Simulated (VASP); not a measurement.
# The band structure of FeGe by spin

FeGe (space group P6/mmm, No. 191), a = 5.055 Å and c = 4.171 Å. A PBEsol+U calculation by VASP (5 × 5 × 5 k-points). The cell of 6 atoms carries a moment of 8.12 μB. Zero is the Fermi level, the same for both spins.

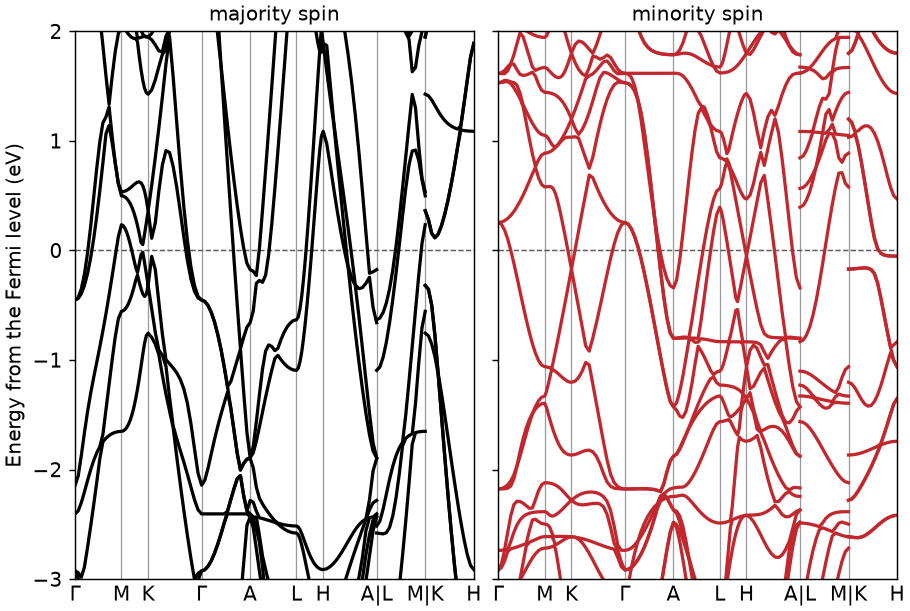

Five majority bands cross the Fermi level. Five minority bands cross the Fermi level. The bands are those of this one magnetic state; whether another order of the moments lies lower isn't tested here. Spin–orbit coupling isn't included.

The run (VASP, SCF and bands, PBEsol+U, spin-polarised, FeGe, 6 atoms, k-mesh 5×5×5, cutoff 410 eV) took 1.8 min on 8 MPI ranks of AMD EPYC 9R45 (Zen 5), shared host.
